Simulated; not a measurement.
## Electronic structure of B4P2NO16 (cell with a defect) in real space

The calculation's input:

```
crystal:
  lattice:
    - [4.4355355225, 4.4355355225, 0.0]
    - [-4.4355355225, 4.4355355225, 0.0]
    - [0.0, 0.0, 6.7077189198]
  atoms:
    - { symbol: B, position: [0.25, 0.75, 0.25] }
    - { symbol: B, position: [0.25, 0.25, 0.75] }
    - { symbol: B, position: [0.75, 0.25, 0.25] }
    - { symbol: B, position: [0.75, 0.75, 0.75] }
    - { symbol: "N", position: [0.0, -0.5, 0.5] }
    - { symbol: P, position: [0.5, 0.5, 0.0] }
    - { symbol: P, position: [0.0, 0.0, 0.0] }
    - { symbol: O, position: [0.1957216928, 0.9368652405, 0.1269480416] }
    - { symbol: O, position: [0.1957216928, 0.4368652405, 0.6269480416], spin: 0.77 }
    - { symbol: O, position: [0.6957216928, 0.4368652405, 0.1269480416] }
    - { symbol: O, position: [0.6957216928, 0.9368652405, 0.6269480416] }
    - { symbol: O, position: [0.4368652405, 0.3042783072, 0.8730519584] }
    - { symbol: O, position: [0.4368652405, 0.8042783072, 0.3730519584] }
    - { symbol: O, position: [0.9368652405, 0.8042783072, 0.8730519584] }
    - { symbol: O, position: [0.9368652405, 0.3042783072, 0.3730519584], spin: 0.77 }
    - { symbol: O, position: [0.3042783072, 0.0631347595, 0.6269480416] }
    - { symbol: O, position: [0.3042783072, 0.5631347595, 0.1269480416] }
    - { symbol: O, position: [0.8042783072, 0.5631347595, 0.6269480416], spin: 0.77 }
    - { symbol: O, position: [0.8042783072, 0.0631347595, 0.1269480416] }
    - { symbol: O, position: [0.0631347595, 0.6957216928, 0.3730519584], spin: 0.77 }
    - { symbol: O, position: [0.0631347595, 0.1957216928, 0.8730519584] }
    - { symbol: O, position: [0.5631347595, 0.1957216928, 0.3730519584] }
    - { symbol: O, position: [0.5631347595, 0.6957216928, 0.8730519584] }
basis:
  ecutwfc: 420
  xc_grid: 2
kpoints:
  mp_grid: { grid: [2, 2, 2], shift: [0.5, 0.5, 0.5] }
hamiltonian:
  xc: pbe
scf:
  occupations: { method: gaussian, width: 0.02 }
output:
  forces: true
  stress: false
  eigenvalues: true
  populations: true
  write_density: true
  write_potential: true
  elf: true
  volumetric_format: npy
magnetization:
  spin_polarized: true
relax:
  adjacent_minimum: "off"
  f_tol: 0.02
  max_steps: 60
```

Command:

```sh
dft run input.yaml --threads 4 --pin off --max-ram 8192MiB --backend cpu --events-out ev --progress --plain --runs-dir out
```

The fields are those of the relaxed geometry.

The SCF solution may not be the lowest one; spin-polarised.

Method: DFT PBE, scalar-relativistic, plane waves, PAW.

In a PAW calculation such maps are meaningful between the atoms, not at the nuclei.

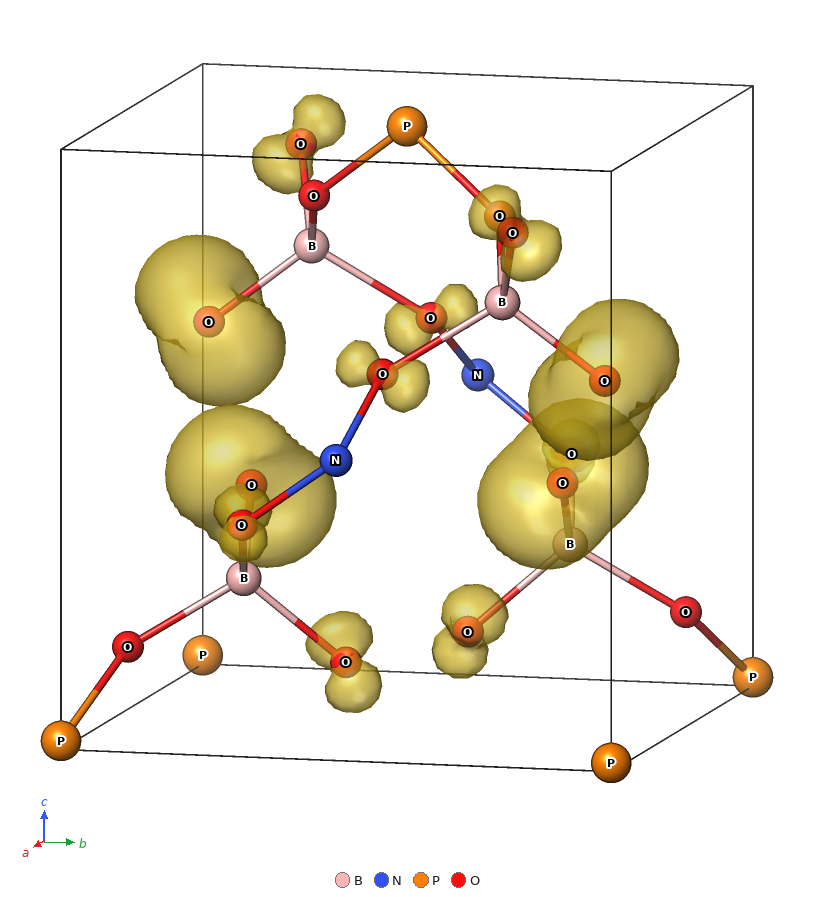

Figure 1. Isosurface of the spin density (up minus down) at +0.08 e/Å³ (yellow), seen slightly off an axis. Sticks mark near contacts.

Question: Describe the spin distribution.

Answer: The spin density sits on O: +0.7 μB (×4) in one cell of 23 atoms: parallel moments (a ferromagnetic arrangement) in this solution. The cell of the calculation (23 atoms) carries 5.0 μB of net spin moment.

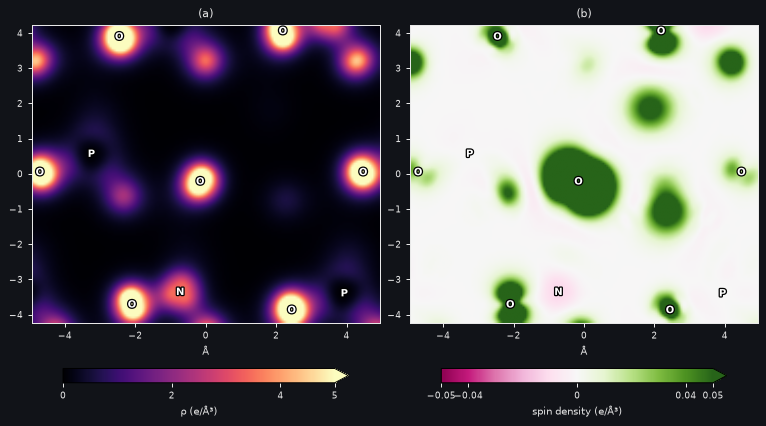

Figure 2. (a) valence electron density; (b) magnetisation density (up minus down) on the (111) plane of the calculation cell.

Question: Read the bonding off the picture.

Answer:
- The plane passes through N, P and O nuclei.
- Atoms just off the plane (B, 0.9 Å away and O, 0.4 Å away) can leave unmarked features too.
- N–O (1.41 Å): the density is about 2.2 e/Å³ at the midpoint.
- P–O (1.56 Å): ρ at the midpoint is about 1.7 e/Å³.
- Between the atoms the lowest density in this plane is 0.007 e/Å³.

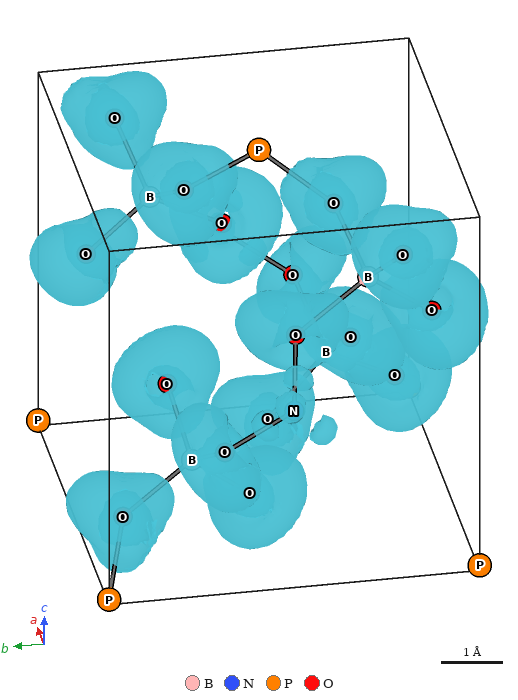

Figure 3. Isosurface of the ELF at 0.75 (cyan), seen at an oblique angle. Only the valence region is drawn (cores and ρ < 0.01 e/Å³ removed). Sticks mark near contacts.

Question: Identify the bonds, lone pairs and shells in this picture.

Answer: The ELF exceeds this value in four regions between bonded N–O atoms (shared pairs) and 16 regions on O in which the atom's valence shell and bonds are merged, counted in one cell of 23 atoms. Regions shared between cells count once. Along the contacts the grid gives the following. N–O (1.41 Å): the ELF peaks at about 0.85 between the atoms, as expected for localised, covalent bonding. B–O (1.42 Å): the ELF peaks at about 0.90 between the atoms (a shared but strongly polarised pair).

Cost: the PBE relaxation behind this (23 atoms in its input) took 27 s on 4 threads of Arm Neoverse V2, with a peak memory of 0.61 GiB. The host was shared, so the time is rough. The program was a development build.
